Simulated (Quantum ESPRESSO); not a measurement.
# Bands by layer and vacuum level of bilayer T-MgBr2, part 3 of 6

Wanted: the bands by layer, the work function or ionisation potential, and valence spectra of bilayer T-MgBr2.

Quantum ESPRESSO 7.5; DFT, PBEsol, plane waves, ultrasoft GBRV pseudopotentials, scalar-relativistic (the session's first sound run).

So far, gap on the k-mesh (eV): step 2 (the crystal that the slab is cut from) 4.12.

## (4) Self-consistent run

The self-consistent run comes first.

scf.in

```
&control
  calculation = 'scf'
  prefix = 'pes'
  outdir = './tmp'
  pseudo_dir = './pp'
  tprnfor = .true.
/
&system
  ibrav = 0
  nat = 6
  ntyp = 2
  ecutwfc = 40.0
  ecutrho = 200.0
  occupations = 'smearing'
  nbnd = 34
  smearing = 'fd'
  degauss = 0.00147
/
&electrons
  conv_thr = 3.6e-08
  mixing_beta = 0.3
  electron_maxstep = 120
  mixing_mode = 'local-TF'
/
ATOMIC_SPECIES
Br 79.9040 br_pbesol_v1.4.uspp.F.UPF
Mg 24.3050 mg_pbesol_v1.4.uspp.F.UPF
CELL_PARAMETERS angstrom
 3.810000230 0.000000000 0.000000000
 -1.905000110 3.299555450 0.000000000
 0.000000000 0.000000000 24.390002210
ATOMIC_POSITIONS crystal
Br 0.333333330 0.666666670 0.689750340
Mg 0.000000000 0.000000000 0.628166870
Br 0.666666670 0.333333330 0.566733790
Br 0.333333330 0.666666670 0.433266210
Mg 0.000000000 0.000000000 0.371833130
Br 0.666666670 0.333333330 0.310249660
K_POINTS automatic
12 12 1 0 0 0
```

Command:

```sh
> OMP_NUM_THREADS=1 mpirun -n 4 pw.x -nk 4 -in scf.in > scf.out
```

The log of the run:

```text
[banner, memory and clock lines left out]
Program PWSCF v.7.5 starts

          URL

     Message from routine setup:
     using ibrav=0 with symmetry is DISCOURAGED, use correct ibrav instead

     G-vector sticks info

     bravais-lattice index     =            0
     lattice parameter (alat)  =       7.1999  a.u.
     unit-cell volume          =    2069.1352 (a.u.)^3
     number of atoms/cell      =            6
     number of atomic types    =            2
     number of electrons       =        48.00
     number of Kohn-Sham states=           34
     kinetic-energy cutoff     =      40.0000  Ry
     charge density cutoff     =     200.0000  Ry
     scf convergence threshold =      3.6E-08
     mixing beta               =       0.3000
     number of iterations used =            8  local-TF  mixing
     Exchange-correlation= SLA  PW   PSX  PSC
                           (   1   4  10   8   0   0   0)

     celldm(1)=   7.199857  celldm(2)=   0.000000  celldm(3)=   0.000000
     celldm(4)=   0.000000  celldm(5)=   0.000000  celldm(6)=   0.000000

     crystal axes: (cart. coord. in units of alat)
               a(1) = (   1.000000   0.000000   0.000000 )
               a(2) = (  -0.500000   0.866025   0.000000 )
               a(3) = (   0.000000   0.000000   6.401575 )

     reciprocal axes: (cart. coord. in units 2 pi/alat)
               b(1) = (  1.000000  0.577351 -0.000000 )
               b(2) = (  0.000000  1.154701  0.000000 )
               b(3) = (  0.000000 -0.000000  0.156212 )

     PseudoPot. # 1 for Br read from file:
     ./pp/br_pbesol_v1.4.uspp.F.UPF
     Pseudo is Ultrasoft + core correction, Zval =  7.0
     Generated by new atomic code, or converted to UPF format
     Using radial grid of  879 points,  6 beta functions with:
                l(1) =   0
                l(2) =   0
                l(3) =   1
                l(4) =   1
                l(5) =   2
                l(6) =   2
     Q(r) pseudized with  8 coefficients,  rinner =    1.200   1.200   1.200
                                                       1.200   1.200

     PseudoPot. # 2 for Mg read from file:
     ./pp/mg_pbesol_v1.4.uspp.F.UPF
     Pseudo is Ultrasoft, Zval = 10.0
     Generated by new atomic code, or converted to UPF format
     Using radial grid of  821 points,  7 beta functions with:
                l(1) =   0
                l(2) =   0
                l(3) =   0
                l(4) =   1
                l(5) =   1
                l(6) =   2
                l(7) =   2
     Q(r) pseudized with  8 coefficients,  rinner =    1.200   1.200   1.200
                                                       1.200   1.200

     atomic species   valence    mass     pseudopotential
     Br                7.00    79.90400     Br( 1.00)
     Mg               10.00    24.30500     Mg( 1.00)

     12 Sym. Ops., with inversion, found

   Cartesian axes

     site n.     atom                  positions (alat units)
         1        Br     tau(   1) = (  -0.0000000   0.5773500   4.4154885  )
         2        Mg     tau(   2) = (   0.0000000   0.0000000   4.0212573  )
         3        Br     tau(   3) = (   0.5000000   0.2886750   3.6279889  )
         4        Br     tau(   4) = (  -0.0000000   0.5773500   2.7735861  )
         5        Mg     tau(   5) = (   0.0000000   0.0000000   2.3803177  )
         6        Br     tau(   6) = (   0.5000000   0.2886750   1.9860865  )

     number of k points=    19  Fermi-Dirac smearing, width (Ry)=  0.0015
                       cart. coord. in units 2pi/alat
        k(    1) = (   0.0000000   0.0000000   0.0000000), wk =   0.0138889
        k(    2) = (   0.0000000   0.0962251   0.0000000), wk =   0.0833333
        k(    3) = (   0.0000000   0.1924502   0.0000000), wk =   0.0833333
        k(    4) = (   0.0000000   0.2886753   0.0000000), wk =   0.0833333
        k(    5) = (   0.0000000   0.3849004   0.0000000), wk =   0.0833333
        k(    6) = (   0.0000000   0.4811254   0.0000000), wk =   0.0833333
        k(    7) = (   0.0000000  -0.5773505   0.0000000), wk =   0.0416667
        k(    8) = (   0.0833333   0.1443376   0.0000000), wk =   0.0833333
        k(    9) = (   0.0833333   0.2405627   0.0000000), wk =   0.1666667
        k(   10) = (   0.0833333   0.3367878   0.0000000), wk =   0.1666667
        k(   11) = (   0.0833333   0.4330129   0.0000000), wk =   0.1666667
        k(   12) = (   0.0833333   0.5292380   0.0000000), wk =   0.1666667
        k(   13) = (   0.1666667   0.2886753   0.0000000), wk =   0.0833333
        k(   14) = (   0.1666667   0.3849004   0.0000000), wk =   0.1666667
        k(   15) = (   0.1666667   0.4811254   0.0000000), wk =   0.1666667
        k(   16) = (   0.1666667   0.5773505   0.0000000), wk =   0.0833333
        k(   17) = (   0.2500000   0.4330129   0.0000000), wk =   0.0833333
        k(   18) = (   0.2500000   0.5292380   0.0000000), wk =   0.1666667
        k(   19) = (   0.3333333   0.5773505   0.0000000), wk =   0.0277778

     Dense  grid:    98847 G-vectors     FFT dimensions: (  36,  36, 216)

     Smooth grid:    70883 G-vectors     FFT dimensions: (  30,  30, 192)

     Initial potential from superposition of free atoms

     starting charge      47.3995, renormalised to      48.0000

     negative rho (up, down):  4.969E-04 0.000E+00
     Starting wfcs are   26 randomized atomic wfcs +    8 random wfcs

     per-process dynamical memory:   101.3 Mb

     Self-consistent Calculation

     iteration #  1     ecut=    40.00 Ry     beta= 0.30
     Davidson diagonalization with overlap
     ethr =  1.00E-02,  avg # of iterations =  6.4

     Threshold (ethr) on eigenvalues was too large:
     Diagonalizing with lowered threshold

     Davidson diagonalization with overlap
     ethr =  3.07E-04,  avg # of iterations =  9.2

     negative rho (up, down):  2.172E-04 0.000E+00

     total energy              =    -412.99057400 Ry
     estimated scf accuracy    <       0.14315448 Ry

     iteration #  2     ecut=    40.00 Ry     beta= 0.30
     Davidson diagonalization with overlap
     ethr =  2.98E-04,  avg # of iterations =  1.1

     negative rho (up, down):  6.592E-06 0.000E+00

     total energy              =    -412.92991226 Ry
     estimated scf accuracy    <       0.09793256 Ry

     iteration #  3     ecut=    40.00 Ry     beta= 0.30
     Davidson diagonalization with overlap
     ethr =  2.04E-04,  avg # of iterations =  2.0

     negative rho (up, down):  1.821E-06 0.000E+00

     total energy              =    -412.94325832 Ry
     estimated scf accuracy    <       0.00688897 Ry

[...]
estimated scf accuracy    <       0.00316962 Ry

     iteration #  5     ecut=    40.00 Ry     beta= 0.30
     Davidson diagonalization with overlap
     ethr =  6.60E-06,  avg # of iterations =  5.5

     negative rho (up, down):  5.713E-06 0.000E+00

     total energy              =    -412.94540736 Ry
     estimated scf accuracy    <       0.00118555 Ry

     iteration #  6     ecut=    40.00 Ry     beta= 0.30
     Davidson diagonalization with overlap
     c_bands:  3 eigenvalues not converged
     ethr =  2.47E-06,  avg # of iterations = 11.4

     negative rho (up, down):  6.796E-05 0.000E+00

     total energy              =    -412.94536903 Ry
     estimated scf accuracy    <       0.00040789 Ry

     iteration #  7     ecut=    40.00 Ry     beta= 0.30
     Davidson diagonalization with overlap
     ethr =  8.50E-07,  avg # of iterations =  6.4

     negative rho (up, down):  1.171E-04 0.000E+00

     total energy              =    -412.94545628 Ry
     estimated scf accuracy    <       0.00002915 Ry

     iteration #  8     ecut=    40.00 Ry     beta= 0.30
     Davidson diagonalization with overlap
     ethr =  6.07E-08,  avg # of iterations =  5.3

     negative rho (up, down):  2.939E-04 0.000E+00

     total energy              =    -412.94548187 Ry
     estimated scf accuracy    <       0.00000623 Ry

     iteration #  9     ecut=    40.00 Ry     beta= 0.30
     Davidson diagonalization with overlap
     ethr =  1.30E-08,  avg # of iterations =  2.2

     negative rho (up, down):  2.921E-04 0.000E+00

     total energy              =    -412.94548209 Ry
     estimated scf accuracy    <       0.00000178 Ry

     iteration # 10     ecut=    40.00 Ry     beta= 0.30
     Davidson diagonalization with overlap
     ethr =  3.70E-09,  avg # of iterations =  4.3

     negative rho (up, down):  1.723E-04 0.000E+00

     total energy              =    -412.94548218 Ry
     estimated scf accuracy    <       0.00000049 Ry

     iteration # 11     ecut=    40.00 Ry     beta= 0.30
     Davidson diagonalization with overlap
     ethr =  1.03E-09,  avg # of iterations =  3.9

     negative rho (up, down):  1.449E-04 0.000E+00

     total energy              =    -412.94548223 Ry
     estimated scf accuracy    <       0.00000010 Ry

     iteration # 12     ecut=    40.00 Ry     beta= 0.30
     Davidson diagonalization with overlap
     ethr =  2.18E-10,  avg # of iterations =  6.0

     negative rho (up, down):  1.194E-04 0.000E+00

     total energy              =    -412.94548225 Ry
     estimated scf accuracy    <       0.00000010 Ry

     iteration # 13     ecut=    40.00 Ry     beta= 0.30
     Davidson diagonalization with overlap
     ethr =  2.04E-10,  avg # of iterations =  2.0

     negative rho (up, down):  9.309E-05 0.000E+00

     End of self-consistent calculation

          k = 0.0000 0.0000 0.0000 (  8859 PWs)   bands (ev):

   -76.0554 -76.0554 -43.0129 -43.0129 -43.0113 -43.0113 -43.0113 -43.0113
   -16.0119 -15.9378 -15.4704 -15.3871  -5.4565  -5.0509  -3.1211  -2.6462
    -2.6462  -2.5998  -2.5998  -2.4429  -2.3039  -2.3039  -2.2624  -2.2624
     2.3734   2.9533   3.6928   3.7140   4.7253   4.9845   5.7456   6.6159
     6.6196   6.7054

          k = 0.0000 0.0962 0.0000 (  8859 PWs)   bands (ev):

   -76.0553 -76.0553 -43.0129 -43.0129 -43.0116 -43.0116 -43.0114 -43.0114
   -15.9772 -15.9045 -15.4503 -15.3695  -5.4119  -5.0321  -3.2344  -2.9321
    -2.7455  -2.7208  -2.6687  -2.5804  -2.4977  -2.3463  -2.3298  -2.2804
     2.6844   3.2027   3.9890   4.0163   4.8102   5.0488   5.7697   6.3370
     6.3520   6.7488

          k = 0.0000 0.1925 0.0000 (  8853 PWs)   bands (ev):

   -76.0553 -76.0553 -43.0128 -43.0128 -43.0122 -43.0122 -43.0115 -43.0115
   -15.8786 -15.8103 -15.3957 -15.3222  -5.2947  -5.0052  -3.7173  -3.5467
    -3.1381  -3.0008  -2.8998  -2.8366  -2.7595  -2.4115  -2.3838  -2.3455
     3.3507   3.6877   4.5257   4.5808   5.0616   5.2071   5.7405   5.8993
     6.2313   6.7321

          k = 0.0000 0.2887 0.0000 (  8805 PWs)   bands (ev):

   -76.0553 -76.0553 -43.0130 -43.0130 -43.0127 -43.0127 -43.0117 -43.0117
   -15.7332 -15.6726 -15.3223 -15.2607  -5.1892  -5.0626  -4.3910  -4.1905
    -3.6385  -3.3955  -3.1095  -3.0367  -2.7816  -2.5323  -2.4680  -2.4503
     3.7525   3.9295   4.4022   4.6349   5.3575   5.6041   5.8187   6.0264
     6.5670   6.7511

          k = 0.0000 0.3849 0.0000 (  8838 PWs)   bands (ev):

[...]
6.6184   7.0697

          k = 0.0000 0.4811 0.0000 (  8830 PWs)   bands (ev):

[...]
7.0603   7.1749

          k = 0.0000-0.5774 0.0000 (  8860 PWs)   bands (ev):

[...]
7.1357   7.5335

          k = 0.0833 0.1443 0.0000 (  8843 PWs)   bands (ev):

[...]
6.1119   6.7813

          k = 0.0833 0.2406 0.0000 (  8832 PWs)   bands (ev):

[...]
6.2436   6.5364

          k = 0.0833 0.3368 0.0000 (  8812 PWs)   bands (ev):

[...]
6.7044   6.7379

          k = 0.0833 0.4330 0.0000 (  8844 PWs)   bands (ev):

[...]
6.7743   7.1282

          k = 0.0833 0.5292 0.0000 (  8846 PWs)   bands (ev):

[...]
6.9873   7.1853

          k = 0.1667 0.2887 0.0000 (  8821 PWs)   bands (ev):

[...]
6.2023   6.5667

          k = 0.1667 0.3849 0.0000 (  8820 PWs)   bands (ev):

[...]
6.8192   6.8859

          k = 0.1667 0.4811 0.0000 (  8845 PWs)   bands (ev):

[...]
6.8468   7.1751

          k = 0.1667 0.5774 0.0000 (  8860 PWs)   bands (ev):

[...]
6.7751   7.0288

          k = 0.2500 0.4330 0.0000 (  8845 PWs)   bands (ev):

[...]
7.0795   7.1880

          k = 0.2500 0.5292 0.0000 (  8845 PWs)   bands (ev):

   -76.0552 -76.0552 -43.0141 -43.0141 -43.0131 -43.0131 -43.0123 -43.0123
   -15.2859 -15.2668 -15.1907 -15.1813  -5.3931  -5.3690  -4.9354  -4.7490
    -4.5370  -4.4351  -3.9474  -3.8083  -3.2613  -2.9833  -2.8586  -2.7246
     3.9288   4.2206   5.3504   5.6307   5.9891   6.0794   6.4780   6.9437
     7.3318   7.3932

          k = 0.3333 0.5774 0.0000 (  8847 PWs)   bands (ev):

   -76.0552 -76.0552 -43.0137 -43.0137 -43.0137 -43.0137 -43.0123 -43.0123
   -15.2284 -15.2284 -15.2024 -15.2024  -5.3095  -5.2075  -4.8377  -4.8377
    -4.6435  -4.6435  -4.1657  -4.0082  -3.1076  -3.1076  -2.8007  -2.8007
     3.9105   4.3621   5.5060   5.5060   6.1664   6.1664   6.8938   7.4536
     7.6655   7.6905

     the Fermi energy is     0.0018 ev

!    total energy              =    -412.94548223 Ry
     estimated scf accuracy    <       0.00000001 Ry
     smearing contrib. (-TS)   =       0.00000000 Ry
     internal energy E=F+TS    =    -412.94548223 Ry

     The total energy is F=E-TS. E is the sum of the following terms:
     one-electron contribution =   -1608.03722350 Ry
     hartree contribution      =     803.23869834 Ry
     xc contribution           =    -112.15242791 Ry
     ewald contribution        =     504.00547085 Ry

     convergence has been achieved in  13 iterations

     negative rho (up, down):  9.309E-05 0.000E+00

     Forces acting on atoms (cartesian axes, Ry/au):

     atom    1 type  1   force =     0.00000000    0.00000000    0.00111143
     atom    2 type  2   force =     0.00000000    0.00000000    0.00095789
     atom    3 type  1   force =     0.00000000    0.00000000   -0.00022501
     atom    4 type  1   force =     0.00000000    0.00000000    0.00022501
     atom    5 type  2   force =    -0.00000000   -0.00000000   -0.00095789
     atom    6 type  1   force =     0.00000000    0.00000000   -0.00111143

     Total force =     0.002099     Total SCF correction =     0.000396
     SCF correction compared to forces is large: reduce conv_thr to get better values

     XML data file, charge density, pseudopotentials, collected wavefunctions

                                        0.00s GPU  (     497 calls)
```

Run time: 48 s. Hardware: 4 MPI ranks of Intel Xeon Platinum 8375C at 2.90GHz (Ice Lake), shared host.

This step gave:

- free energy: -5618.4095 eV
- Fermi energy: 0.001803 eV

## (5) Planar potential and vacuum level

pp.x writes the bare plus Hartree potential and average.x takes its planar mean, whose flat part in the vacuum is the vacuum level.

pp.in

```
&inputpp
  prefix = 'pes'
  outdir = './tmp'
  filplot = 'v.dat'
  plot_num = 11
/
```

average.in

```
1
v.dat
1.0
400
3
3.779
```

Command:

```sh
> OMP_NUM_THREADS=1 pp.x -in pp.in > pp.out
> OMP_NUM_THREADS=1 average.x < average.in > average.out
```

The log of the run:

```text
[banner, memory and clock lines left out]
Program POST-PROC v.7.5 starts

          URL

     ./tmp/pes.save/

     IMPORTANT: XC functional enforced from input :
     Exchange-correlation= PBESOL
                           (   1   4  10   8   0   0   0)
     Any further DFT definition will be discarded
     Please, verify this is what you really want

     G-vector sticks info

     negative rho (up, down):  9.309E-05 0.000E+00

     Calling punch_plot, plot_num =  11
     Writing data to file  v.dat
     Message from routine chdens:
     namelist plot not found or invalid, exiting
```

It took 3.4 s on 1 MPI rank.

Numbers from this step:

| Property | Result |
| --- | --- |
| ionisation potential, upper face | 7.335 eV |
| upper vacuum level less the lowest empty level (Kohn–Sham affinity) | 2.699 eV |
| ionisation potential, lower face | 7.335 eV |

The planar mean, electrostatic potential oscillates, so the rows of the table below give means over windows of 1 Å about each position, cut where the curve ends. Its maxima inside the range that stand out by 2 % of the span (Å: eV): 7.6: 9.16, 8.4: -0.601, 9.8: -0.662, 10.6: 9.10, 12.2: 6.88, 13.8: 9.10, 14.6: -0.662, 16.0: -0.601, 16.8: 9.16. Its minima: 7.0: 1.46, 8.2: -1.36, 9.1: -4.80, 9.9: -1.38, 11.1: 1.49, 13.3: 1.49, 14.5: -1.38, 15.3: -4.80, 16.2: -1.36, 17.4: 1.46.

From the valence-band maximum. The planar mean, electrostatic potential by z; means over each step:

| z (Å) | planar mean, electrostatic potential (eV) |
| --- | --- |
| 0 | 7.33 |
| 1 | 7.33 |
| 2 | 7.33 |
| 3 | 7.33 |
| 4 | 7.33 |
| 5 | 7.32 |
| 6 | 6.89 |
| 7 | 4.38 |
| 8 | 2.63 |
| 9 | -3.31 |
| 10 | 1.22 |
| 11 | 4.83 |
| 12 | 6.48 |
| 13 | 4.15 |
| 14 | 4.63 |
| 15 | -2.77 |
| 16 | -1.11 |
| 17 | 5.49 |
| 18 | 5.79 |
| 19 | 7.27 |
| 20 | 7.33 |
| 21 | 7.33 |
| 22 | 7.33 |
| 23 | 7.33 |
| 24 | 7.33 |

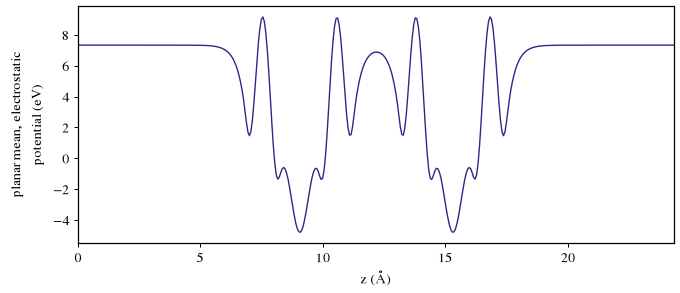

Planar mean, electrostatic potential against z.

(Continued in part 4 of 6.)

[Logs are printed without paths, hosts, clocks, repeated set-up lines and the standing remarks that a program may print on its own settings, such as how far it seeks lower states.]

[Hosts, paths, dates, database ids (printed as entryN), source tags and the programs' standing remarks are cut or masked in the printed files.]

[Maps of the electrostatic potential energy from the unnamed code leave out the sawtooth potential of an applied field or a dipole correction, so their vacuum need not be flat; work functions include it.]
